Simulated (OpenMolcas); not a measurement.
## Ti⁺: multiconfigurational calculation

Ti⁺. Computed at this level: state-averaged CASSCF, active space 3 electrons in the shell 3d, basis ANO-R0, X2C scalar Hamiltonian, spin-orbit coupling by RASSI with atomic mean-field integrals (OpenMolcas).

**Results in brief**

- outcome: converged
- lowest level: 3d³ ⁴F₃/₂
- first excited level: 3d³ ⁴F₅/₂, 89 cm⁻¹
- energy of the lowest spin-free term: −852.52025 hartree
- energy of the lowest spin-orbit level: −852.52122 hartree
- largest spread among components of a term: 0.0 cm⁻¹
- hardware: 1 thread of Arm Neoverse V2, 24 GiB of memory available, shared host
- wall time: 8.9 s

**Remarks**

Without dynamic correlation the splittings between terms come out too large, often by 20 to 50 %. Caveats: listed ground configuration lies outside the active space; spin-free states above about 28,000 cm⁻¹ are left out of the spin-orbit step; only configurations of the active space are included.

**The input**
```
&GATEWAY
Coord
1

Ti 0.0 0.0 0.0
Basis=ANO-R0
Group=XYZ
NoMove
AngMom=0.0 0.0 0.0
AMFI
&SEWARD
&RASSCF
FileOrb=start.orb
Symmetry=1
Spin=4
nActEl=3 0 0
Inactive=3 6
Ras2=5 0
CIRoot=10 10 1
SDav=10
CIMx=300
Iter=120 100
PrWF=0.3
OrbListing=Nothing
MaxOrb=0
Atom
>>> COPY $Project.JobIph JOB001
&RASSCF
FileOrb=start.orb
Symmetry=1
Spin=2
nActEl=3 0 0
Inactive=3 6
Ras2=5 0
CIRoot=40 40 1
SDav=40
CIMx=300
Iter=120 100
PrWF=0.3
OrbListing=Nothing
MaxOrb=0
Atom
CIOnly
>>> COPY $Project.JobIph JOB002
&RASSI
NrOfJobIphs=2 10 28
1 2 3 4 5 6 7 8 9 10
1 2 3 4 5 6 7 8 9 10 11 12 13 14 15 16 17 18 19 20 21 22 23 24 25 26 27
28
IphNames
JOB001
JOB002
EJob
SpinOrbit
DIPRint=1.0
SOCoupling=1000.0
Subsets=2
MEES
Property=10
'ANGMOM' 1 'ANGMOM' 2 'ANGMOM' 3 'MLTPL  1' 1 'MLTPL  1' 2 'MLTPL  1' 3
'AMFI' 1 'AMFI' 2 'AMFI' 3 'MLTPL  2' 6
SOProperty=3
'ANGMOM' 1 'ANGMOM' 2 'ANGMOM' 3
```

The file start.orb holds starting orbitals from an earlier step. A driver script formed the levels outside the program, from RASSI's spin-orbit matrix and the active-space energies, averaged over the components of each term or state.

Command:
```bash
OMP_NUM_THREADS=1 MOLCAS_MEM=2252 MOLCAS_PROJECT=a pymolcas a.inp > a.log  # once for each step of the input, in one work folder
```

**The program's output (extracts)**
```
--- SEWARD ---
Basis set label: TI.ANO-R...4S2P1D.

      Electronic valence basis set:
      ------------------
      Associated Effective Charge  22.000000 au
      Associated Actual Charge     22.000000 au
      Nuclear Model: Finite nucleus - Gaussian distribution
        Gaussian exponent, Xi/bohr**(-2):  3.22631E+08

      Shell  nPrim  nBasis  Cartesian Spherical Contaminant
         s      19       4        X
         p      12       2        X
         d       8       1                 X
                  Relativistic X2C integrals
                  Atomic mean-field integrals
--- RASSCF ---
Wave function specifications:
      -----------------------------

      Number of closed shell electrons          18
      Number of electrons in active shells       3
      Max number of holes in RAS1 space          0
      Max nr of electrons in RAS3 space          0
      Number of inactive orbitals                9
      Number of active orbitals                  5
      Number of secondary orbitals               1
      Spin quantum number                      1.5
      State symmetry                             1
Orbital specifications:
      -----------------------

      Symmetry species                           1   2
                                                ag  au
      Frozen orbitals                            0   0
      Inactive orbitals                          3   6
      Active orbitals                            5   0
      RAS1 orbitals                              0   0
      RAS2 orbitals                              5   0
      RAS3 orbitals                              0   0
      Secondary orbitals                         1   0
      Deleted orbitals                           0   0
      Number of basis functions                  9   6
      Number of CSFs                            10
      Number of root(s) required                10
      Iter CI   SX   CI       RASSCF       Energy    max ROT     max BLB   max BLB  Level Ln srch  Step   QN
          iter iter root      energy       change     param      element    value   shift minimum  type update
 Nr of preliminary CI iterations:   1
        1   1    2    0  -852.50411758    0.00E+00   3.22E-07    3   9 1 -1.77E-06   0.00   0.00    SX    NO
        2   1    2    0  -852.50411758   -1.48E-12   3.29E-08    3   9 1 -1.81E-07   0.00   0.00    SX    NO
        3   1    1    0  -852.50411758    6.82E-13   0.00E+00    3   9 1 -1.85E-08   0.00   0.00    SX    NO
        4   1    1    0  -852.50411758    0.00E+00   0.00E+00    3   9 1 -1.85E-08   0.00   0.00    SX    NO
      Convergence after  4 iterations
        5   1    1    0  -852.50411758   -2.27E-13   0.00E+00    3   9 1 -1.85E-08   0.00   0.00    SX    NO
      Natural orbitals and occupation numbers for root  1
      sym 1:   0.844166   0.844166   0.155834   0.155834   1.000000
      Natural orbitals and occupation numbers for root  2
      sym 1:   0.741172   0.258828   0.741172   0.258828   1.000000
      Natural orbitals and occupation numbers for root  3
      sym 1:   0.167929   0.832071   1.000000   0.167929   0.832071
::    RASSCF root number  1 Total energy:   -852.52024539
::    RASSCF root number  2 Total energy:   -852.52024539
::    RASSCF root number  3 Total energy:   -852.52024539
::    RASSCF root number  4 Total energy:   -852.52024539
::    RASSCF root number  5 Total energy:   -852.52024539
::    RASSCF root number  6 Total energy:   -852.52024539
::    RASSCF root number  7 Total energy:   -852.52024539
::    RASSCF root number  8 Total energy:   -852.46648603
::    RASSCF root number  9 Total energy:   -852.46648603
::    RASSCF root number 10 Total energy:   -852.46648603
--- RASSCF ---
Wave function specifications:
      -----------------------------

      Number of closed shell electrons          18
      Number of electrons in active shells       3
      Max number of holes in RAS1 space          0
      Max nr of electrons in RAS3 space          0
      Number of inactive orbitals                9
      Number of active orbitals                  5
      Number of secondary orbitals               1
      Spin quantum number                      0.5
      State symmetry                             1
Orbital specifications:
      -----------------------

      Symmetry species                           1   2
                                                ag  au
      Frozen orbitals                            0   0
      Inactive orbitals                          3   6
      Active orbitals                            5   0
      RAS1 orbitals                              0   0
      RAS2 orbitals                              5   0
      RAS3 orbitals                              0   0
      Secondary orbitals                         1   0
      Deleted orbitals                           0   0
      Number of basis functions                  9   6
      Number of CSFs                            40
      Number of root(s) required                40
      Iter CI   SX   CI       RASSCF       Energy    max ROT     max BLB   max BLB  Level Ln srch  Step   QN
          iter iter root      energy       change     param      element    value   shift minimum  type update
 Nr of preliminary CI iterations:   1
        1   1    0    0  -852.42689512    0.00E+00   0.00E+00    3   9 1 -1.85E-08   0.00   0.00    SX    NO
      Natural orbitals and occupation numbers for root  1
      sym 1:   0.471198   0.511356   0.694552   0.713622   0.609272
      Natural orbitals and occupation numbers for root  2
      sym 1:   0.708080   0.545833   0.423960   0.672101   0.650026
      Natural orbitals and occupation numbers for root  3
      sym 1:   0.577873   0.623399   0.429640   0.725774   0.643314
::    RASSCF root number  1 Total energy:   -852.46659856
::    RASSCF root number  2 Total energy:   -852.46659856
::    RASSCF root number  3 Total energy:   -852.46659856
::    RASSCF root number  4 Total energy:   -852.46659856
::    RASSCF root number  5 Total energy:   -852.46659856
::    RASSCF root number  6 Total energy:   -852.46659856
::    RASSCF root number  7 Total energy:   -852.46659856
::    RASSCF root number  8 Total energy:   -852.46659856
::    RASSCF root number  9 Total energy:   -852.46659856
::    RASSCF root number 10 Total energy:   -852.44867877
::    RASSCF root number 11 Total energy:   -852.44867877
::    RASSCF root number 12 Total energy:   -852.44867877
::    RASSCF root number 13 Total energy:   -852.44867877
::    RASSCF root number 14 Total energy:   -852.44867877
::    RASSCF root number 15 Total energy:   -852.44867877
::    RASSCF root number 16 Total energy:   -852.44867877
::    RASSCF root number 17 Total energy:   -852.44867877
::    RASSCF root number 18 Total energy:   -852.44867877
::    RASSCF root number 19 Total energy:   -852.44867877
::    RASSCF root number 20 Total energy:   -852.44867877
::    RASSCF root number 21 Total energy:   -852.44867877
::    RASSCF root number 22 Total energy:   -852.44867877
::    RASSCF root number 23 Total energy:   -852.44867877
::    RASSCF root number 24 Total energy:   -852.44255896
::    RASSCF root number 25 Total energy:   -852.44255896
::    RASSCF root number 26 Total energy:   -852.44255896
::    RASSCF root number 27 Total energy:   -852.44255896
::    RASSCF root number 28 Total energy:   -852.44255896
::    RASSCF root number 29 Total energy:   -852.39491941
::    RASSCF root number 30 Total energy:   -852.39491941
--- RASSI ---
SPIN-FREE ENERGIES:
  (Shifted by EMIN (a.u.) =       -852.5202453865)

 SF State       Relative EMIN(au)   Rel lowest level(eV)    D:o, cm**(-1)      L_eff

     1             0.0000000000        0.0000000000              0.0000         3.0
     2             0.0000000000        0.0000000000              0.0000         3.0
     3             0.0000000000        0.0000000000              0.0000         3.0
     4             0.0000000000        0.0000000000              0.0000         3.0
     5             0.0000000000        0.0000000000              0.0000         3.0
     6             0.0000000000        0.0000000000              0.0000         3.0
     7             0.0000000000        0.0000000000              0.0000         3.0
    11             0.0536468261        1.4598045071          11774.1174         4.0
    12             0.0536468261        1.4598045071          11774.1174         4.0
    13             0.0536468261        1.4598045071          11774.1174         4.0
    14             0.0536468261        1.4598045071          11774.1174         4.0
    15             0.0536468261        1.4598045071          11774.1174         4.0
    16             0.0536468261        1.4598045071          11774.1174         4.0
    17             0.0536468261        1.4598045071          11774.1174         4.0
    18             0.0536468261        1.4598045071          11774.1174         4.0
    19             0.0536468261        1.4598045071          11774.1174         4.0
     8             0.0537593592        1.4628666862          11798.8155         1.0
     9             0.0537593592        1.4628666862          11798.8155         1.0
    10             0.0537593592        1.4628666862          11798.8155         1.0
    20             0.0715666125        1.9474267358          15707.0559         4.9
    21             0.0715666125        1.9474267358          15707.0559         4.8
    22             0.0715666125        1.9474267358          15707.0559         4.5
    23             0.0715666125        1.9474267358          15707.0559         4.9
    24             0.0715666125        1.9474267358          15707.0559         4.7
    25             0.0715666125        1.9474267358          15707.0559         4.4
    26             0.0715666125        1.9474267358          15707.0559         3.9
    27             0.0715666125        1.9474267358          15707.0559         4.5
    28             0.0715666125        1.9474267358          15707.0559         4.2
    29             0.0715666125        1.9474267358          15707.0559         3.8
    30             0.0715666125        1.9474267358          15707.0559         4.8
    31             0.0715666125        1.9474267358          15707.0559         4.3
    32             0.0715666125        1.9474267358          15707.0559         4.3
    33             0.0715666125        1.9474267358          15707.0559         3.8
    34             0.0776864267        2.1139553625          17050.1999         2.0
    35             0.0776864267        2.1139553625          17050.1999         2.0
    36             0.0776864267        2.1139553625          17050.1999         2.0
    37             0.0776864267        2.1139553625          17050.1999         2.0
    38             0.0776864267        2.1139553625          17050.1999         2.0
     Dipole printing threshold changed to   1.00000000E+00
Eigenvalues of complex Hamiltonian:
   -----------------------------------
  (Shifted by EMIN (a.u.) =       -852.5202453865)

 SO State       Relative EMIN(au)   Rel lowest level(eV)    D:o, cm**(-1)     J-value

     1            -0.0009724774        0.0000000000              0.0000         0.9
     2            -0.0009724774        0.0000000000              0.0000         1.1
     3            -0.0009724774        0.0000000000              0.0000         1.4
     4            -0.0009724774        0.0000000000              0.0000         1.3
     5            -0.0005654917        0.0110746462             89.3230         1.5
     6            -0.0005654917        0.0110746462             89.3230         2.4
     7            -0.0005654917        0.0110746462             89.3230         1.7
     8            -0.0005654917        0.0110746462             89.3230         1.9
     9            -0.0005654917        0.0110746462             89.3230         2.4
    10            -0.0005654917        0.0110746462             89.3230         1.8
    11            -0.0000027010        0.0263889599            212.8413         2.4
    12            -0.0000027010        0.0263889599            212.8413         2.7
    13            -0.0000027010        0.0263889599            212.8413         2.6
    14            -0.0000027010        0.0263889599            212.8413         3.1
    15            -0.0000027010        0.0263889599            212.8413         2.7
    16            -0.0000027010        0.0263889599            212.8413         2.3
    17            -0.0000027010        0.0263889599            212.8413         3.3
    18            -0.0000027010        0.0263889599            212.8413         3.0
    19             0.0007090219        0.0457559269            369.0464         2.4
    20             0.0007090219        0.0457559269            369.0464         3.7
    21             0.0007090219        0.0457559269            369.0464         3.1
    22             0.0007090219        0.0457559269            369.0464         3.9
    23             0.0007090219        0.0457559269            369.0464         2.9
    24             0.0007090219        0.0457559269            369.0464         2.9
    25             0.0007090219        0.0457559269            369.0464         3.9
    26             0.0007090219        0.0457559269            369.0464         3.9
    27             0.0007090219        0.0457559269            369.0464         4.4
    28             0.0007090219        0.0457559269            369.0464         4.3
    29             0.0532896068        1.4765465325          11909.1509         3.0
    30             0.0532896068        1.4765465325          11909.1509         3.0
    31             0.0532896068        1.4765465325          11909.1509         2.9
    32             0.0532896068        1.4765465325          11909.1509         2.9
    33             0.0532896068        1.4765465325          11909.1509         2.5
    34             0.0532896068        1.4765465325          11909.1509         2.5
    35             0.0532896068        1.4765465325          11909.1509         2.8
    36             0.0532896068        1.4765465325          11909.1509         2.8
    37             0.0533394423        1.4779026241          11920.0885         0.4
    38             0.0533394423        1.4779026241          11920.0885         0.4
    39             0.0535485401        1.4835924646          11965.9802         1.2
    40             0.0535485401        1.4835924646          11965.9802         1.4
    41             0.0535485401        1.4835924646          11965.9802         1.1
Weights of the five most important spin-orbit-free states for each spin-orbit state.

 SO State  Total energy (au)           Spin-free states, spin, and weights
 -------------------------------------------------------------------------------------------------------
    1        -0.000972       5 1.5  0.2317    7 1.5  0.2078    6 1.5  0.1785    4 1.5  0.1428    1 1.5  0.0969
    2        -0.000972       7 1.5  0.2148    5 1.5  0.2025    1 1.5  0.1922    6 1.5  0.1572    4 1.5  0.1501
    3        -0.000972       3 1.5  0.2413    2 1.5  0.2265    1 1.5  0.1537    6 1.5  0.1355    4 1.5  0.1204
    4        -0.000972       2 1.5  0.2305    3 1.5  0.2193    4 1.5  0.1580    1 1.5  0.1286    7 1.5  0.1146
    5        -0.000565       5 1.5  0.2029    7 1.5  0.1832    6 1.5  0.1779    4 1.5  0.1558    1 1.5  0.1242
    6        -0.000565       5 1.5  0.1916    6 1.5  0.1904    3 1.5  0.1675    1 1.5  0.1588    2 1.5  0.1378
    7        -0.000565       7 1.5  0.2387    5 1.5  0.1813    4 1.5  0.1564    6 1.5  0.1393    1 1.5  0.1142
    8        -0.000565       3 1.5  0.2037    2 1.5  0.1893    4 1.5  0.1824    7 1.5  0.1710    1 1.5  0.1147
    9        -0.000565       1 1.5  0.2006    6 1.5  0.1864    2 1.5  0.1718    3 1.5  0.1673    5 1.5  0.1544
   10        -0.000565       4 1.5  0.1946    3 1.5  0.1761    2 1.5  0.1748    7 1.5  0.1586    1 1.5  0.1447
   11        -0.000003       7 1.5  0.3071    5 1.5  0.2043    1 1.5  0.1494    2 1.5  0.1070    6 1.5  0.0798
   12        -0.000003       7 1.5  0.2665    5 1.5  0.2281    1 1.5  0.2072    3 1.5  0.1249    4 1.5  0.0634
```

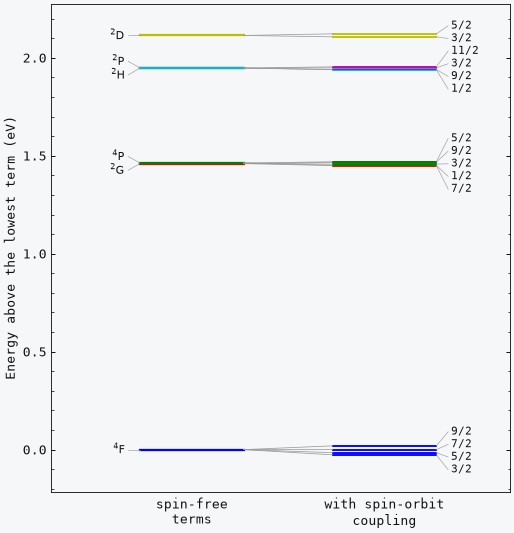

*Terms of Ti II (Ti⁺) without and with spin-orbit coupling; numbers at the right are J.*

⁴F (at 0) splits over 0.0458 eV into J = 3/2, 5/2, 7/2, 9/2 from the bottom up (normal); ²G (at 1.46 eV) splits over 0.0169 eV into J = 7/2, 9/2 from the bottom up (normal); ⁴P (at 1.46 eV) splits over 0.0178 eV into J = 1/2, 3/2, 5/2 from the bottom up (normal); ²H (at 1.95 eV) splits over 0.0134 eV into J = 9/2, 11/2 from the bottom up (normal); ²P (at 1.95 eV) splits over 0.00923 eV into J = 1/2, 3/2 from the bottom up (normal); ²D (at 2.11 eV) splits over 0.0153 eV into J = 3/2, 5/2 from the bottom up (normal). The ground level lies 0.0265 eV below the lowest term.

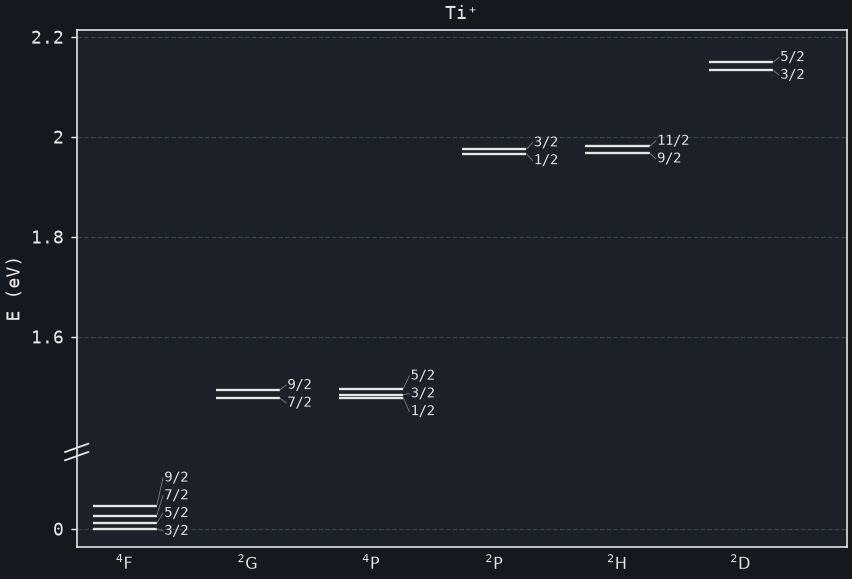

*Level diagram of Ti⁺ (titanium, Z = 22).*

The lowest level is 3d³ ⁴F₃/₂. The first excited level, 3d³ ⁴F₅/₂, lies at 0.0111 eV. The ground term spreads over 0.0458 eV in the order J = 3/2, 5/2, 7/2, 9/2, a normal multiplet. All levels drawn have even parity, so no electric dipole line joins them. The leading LS term holds 100 % of a level on average. The ground level has g = 0.399. Spin-orbit coupling puts the ground level 0.0265 eV below the lowest spin-free term.

| Configuration | Level | E (eV) | LS purity (%) |
| --- | --- | --- | --- |
| 3d³ | ⁴F₃/₂ | 0 | 100 |
| 3d³ | ⁴F₅/₂ | 0.01107 | 100 |
| 3d³ | ⁴F₇/₂ | 0.02639 | 100 |
| 3d³ | ⁴F₉/₂ | 0.04576 | 100 |
| 3d³ | ²G₇/₂ | 1.477 | 100 |
| 3d³ | ⁴P₁/₂ | 1.478 | 100 |
| 3d³ | ⁴P₃/₂ | 1.484 | 100 |
| 3d³ | ²G₉/₂ | 1.493 | 100 |
| 3d³ | ⁴P₅/₂ | 1.496 | 100 |
| 3d³ | ²P₁/₂ | 1.966 | 100 |
| 3d³ | ²H₉/₂ | 1.967 | 100 |
| 3d³ | ²P₃/₂ | 1.975 | 97 |
| 3d³ | ²H₁₁/₂ | 1.980 | 100 |
| 3d³ | ²D₃/₂ | 2.133 | 97 |
| 3d³ | ²D₅/₂ | 2.149 | 100 |
